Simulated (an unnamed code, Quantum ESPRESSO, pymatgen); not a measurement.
# How much do settings and programs move the PBEsol cell of Mo3Os?, part 2 of 2

A determination of Mo3Os (Journal of Low Temperature Physics 57 529 1984; from the Crystallography Open Database) has the symmetry Pm-3n by its coordinates and, in the standard setting, a = 4.9680 Å; the temperature isn't stated. Of 1 other database entry left by a screen for date, conditions and known doubts (one for each paper, copies merged, outliers from papers on other subjects dropped), 1 agrees within 0.3 % on the edges; its volume differs by +0.1 %. The calculations give a static lattice, without the thermal and zero-point expansion that the measured cell holds, so a cell somewhat smaller than measured can be the better one. Before PBEsol is judged against this, how far do numerical settings and the program move its result?

Plane-wave DFT relaxations.

So far. Step 5 (PBEsol, cutoff 600 eV): PBEsol, cutoff 600 eV: volume error -1.5 %, against -1.5 % for PBEsol; the edges move by 0.00 % at most. Step 6 (PBEsol, k-mesh 9×9×9): PBEsol, k-mesh 9×9×9: volume error -1.5 %, against -1.5 % for PBEsol; the edges move by 0.01 % at most.

**7. PBEsol (QE, PseudoDojo)**

Level of this step: DFT, PBEsol, plane waves, PseudoDojo 0.4.1 norm-conserving potentials, scalar-relativistic, no spin, cell and ions relaxed at zero pressure, no thermal or zero-point expansion (Quantum ESPRESSO).

Another program, Quantum ESPRESSO, with other potentials tests how much of the PBEsol result belongs to the implementation.

The input, pw.in:

```
&control
  calculation = 'vc-relax'
  pseudo_dir = './'
  outdir = './tmp'
  disk_io = 'none'
  tstress = .true.
  tprnfor = .true.
  forc_conv_thr = 3.89e-04
  etot_conv_thr = 1.0e-4
  nstep = 60
/
&system
  ibrav = 0
  nat = 8
  ntyp = 2
  ecutwfc = 84
  ecutrho = 336
  occupations = 'smearing'
  smearing = 'fd'
  degauss = 0.00367
/
&electrons
  conv_thr = 4.0e-08
  mixing_beta = 0.4
  electron_maxstep = 120
/
&ions
/
&cell
  press_conv_thr = 0.15
/
ATOMIC_SPECIES
  Mo 95.950 Mo.upf
  Os 190.230 Os.upf
CELL_PARAMETERS angstrom
  4.96800000 0.00000000 0.00000000
  0.00000000 4.96800000 0.00000000
  0.00000000 0.00000000 4.96800000
ATOMIC_POSITIONS crystal
  Mo 0.25000000 0.00000000 0.50000000
  Mo 0.50000000 0.75000000 0.00000000
  Mo 0.75000000 0.00000000 0.50000000
  Mo 0.50000000 0.25000000 0.00000000
  Mo 0.00000000 0.50000000 0.75000000
  Mo 0.00000000 0.50000000 0.25000000
  Os 0.00000000 0.00000000 0.00000000
  Os 0.50000000 0.50000000 0.50000000
K_POINTS automatic
  7 7 7 0 0 0
```

Run with:

```bash
$ OMP_NUM_THREADS=1 mpirun -n 4 pw.x -nk 4 -in pw.in > pw.x.log
```

The program printed:

```text
Program PWSCF v.7.5 starts

     This program is part of the open-source Quantum ESPRESSO suite
     for quantum simulation of materials; please cite
         "P. Giannozzi et al., J. Phys.:Condens. Matter 21 395502 (2009);
         "P. Giannozzi et al., J. Phys.:Condens. Matter 29 465901 (2017);
         "P. Giannozzi et al., J. Chem. Phys. 152 154105 (2020);
          URL
     in publications or presentations arising from this work. More details at

[...]
0.00000000  -0.00000008   0.00000000            0.00       -0.01        0.00
   0.00000000   0.00000000  -0.00000008            0.00        0.00       -0.01

     Message from routine punch:
     Nothing written, as per user request (disk_io='none')

     [... timings left out ...]
=------------------------------------------------------------------------------=
   JOB DONE.
=------------------------------------------------------------------------------=
[key lines of the parts left out:]
!    total energy              =   -1247.96850170 Ry
the Fermi energy is    22.4626 ev
convergence has been achieved in  14 iterations
```

Conventional cell: a = 4.9438 Å (-0.49 %); volume 15.104 Å³ an atom.

PBEsol (QE, PseudoDojo): volume error -1.5 %, against -1.5 % for PBEsol; the edges move by 0.03 % at most.

**8. PBEsol (QE, GBRV)**

Another program, Quantum ESPRESSO, with other potentials tests how much of the PBEsol result belongs to the implementation.

pw.in: that of step 7 with these lines changed.

```diff
@@ -15,4 +15,4 @@
   ntyp = 2
-  ecutwfc = 84
-  ecutrho = 336
+  ecutwfc = 40
+  ecutrho = 240
   occupations = 'smearing'
@@ -32,4 +32,4 @@
 ATOMIC_SPECIES
-  Mo 95.950 Mo.upf
-  Os 190.230 Os.upf
+  Mo 95.950 mo_pbesol_v1.uspp.F.UPF
+  Os 190.230 os_pbesol_v1.2.uspp.F.UPF
 CELL_PARAMETERS angstrom
```

The program printed:

```text
[banner, memory and clock lines left out]
Program PWSCF v.7.5 starts

          URL

     Message from routine setup:
     using ibrav=0 with symmetry is DISCOURAGED, use correct ibrav instead

     G-vector sticks info

     bravais-lattice index     =            0
     lattice parameter (alat)  =       9.3882  a.u.
     unit-cell volume          =     827.4492 (a.u.)^3
     number of atoms/cell      =            8
[...]
Computing stress (Cartesian axis) and pressure

     negative rho (up, down):  2.601E-01 0.000E+00
          total   stress  (Ry/bohr**3)                   (kbar)     P=        0.31
[...]
0.00000000   0.00000211   0.00000000            0.00        0.31        0.00
   0.00000000   0.00000000   0.00000211            0.00        0.00        0.31

     Message from routine punch:
     Nothing written, as per user request (disk_io='none')

     [... timings left out ...]
[key lines of the parts left out:]
!    total energy              =   -1233.18078666 Ry
the Fermi energy is    22.5747 ev
convergence has been achieved in  15 iterations
```

Conventional cell: a = 4.9394 Å (-0.58 %); volume 15.063 Å³ an atom.

PBEsol (QE, GBRV): volume error -1.7 %, against -1.5 % for PBEsol; the edges move by 0.06 % at most.

**9. All runs together**

```
                    run  Δa (%)  ΔV (%)  wall time
                 PBEsol   -0.52    -1.5       18 s
   PBEsol, k-mesh 4×4×4   -0.42    -1.3      7.7 s
  PBEsol, cutoff 300 eV   -0.51    -1.5       17 s
  PBEsol, cutoff 600 eV   -0.52    -1.5       23 s
   PBEsol, k-mesh 9×9×9   -0.50    -1.5       25 s
PBEsol (QE, PseudoDojo)   -0.49    -1.5          –
      PBEsol (QE, GBRV)   -0.58    -1.7          –
```

The unnamed code times are on 4 threads of Arm Neoverse V1, shared host.

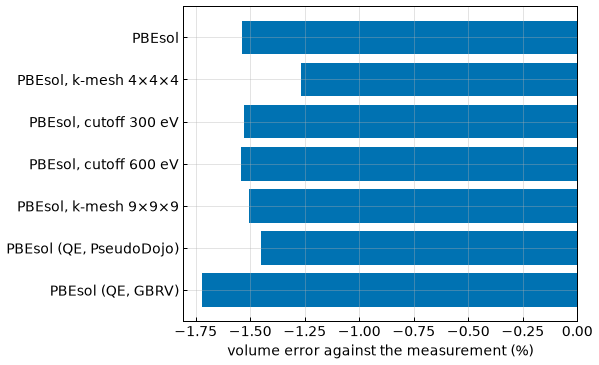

Volume error of each run; bars to the left are cells smaller than measured.

**10. Summary of results**

| Quantity | Value |
| --- | --- |
| measured volume | 15.327 Å³ an atom |
| PBEsol, base settings | 15.091 Å³ an atom (-1.5 %) |
| range over the runs of the table | -1.7 to -1.3 % |

In words: Among the runs of the table, settings and programs move the PBEsol volume by 0.3 points at most (PBEsol, k-mesh 4×4×4) and single edges by 0.09 %, against a volume error of -1.5 % in the base run. A denser mesh and a higher cutoff move no edge by more than 0.02 %. Across programs and their potentials the volume differs by +0.1 points (PBEsol (QE, PseudoDojo)) and -0.2 points (PBEsol (QE, GBRV)); their own cutoffs and meshes weren't tested, so this compares set-ups and not programs. Thermal and zero-point motion add to the measured volume, from a few tenths of a percent in stiff or open networks to a few percent in soft salts, soft metals and crystals of the lightest elements. A static lattice lacks it, so the fair target lies below the measured volume, by an amount that wasn't calculated. No run shown here has spin-orbit coupling, which can matter for elements this heavy. The series held 16 more runs that this account leaves out, of which 6 used unsound settings on purpose. Their results may lie outside the ranges given here.

[Logs are printed without paths, hosts, clocks, repeated set-up lines and the standing remarks that a program may print on its own settings, such as how far it seeks lower states.]

[Hosts, paths, dates, database ids (printed as entryN), source tags and the programs' standing remarks are cut or masked in the printed files.]

[Quantum ESPRESSO's closing line is left out.]
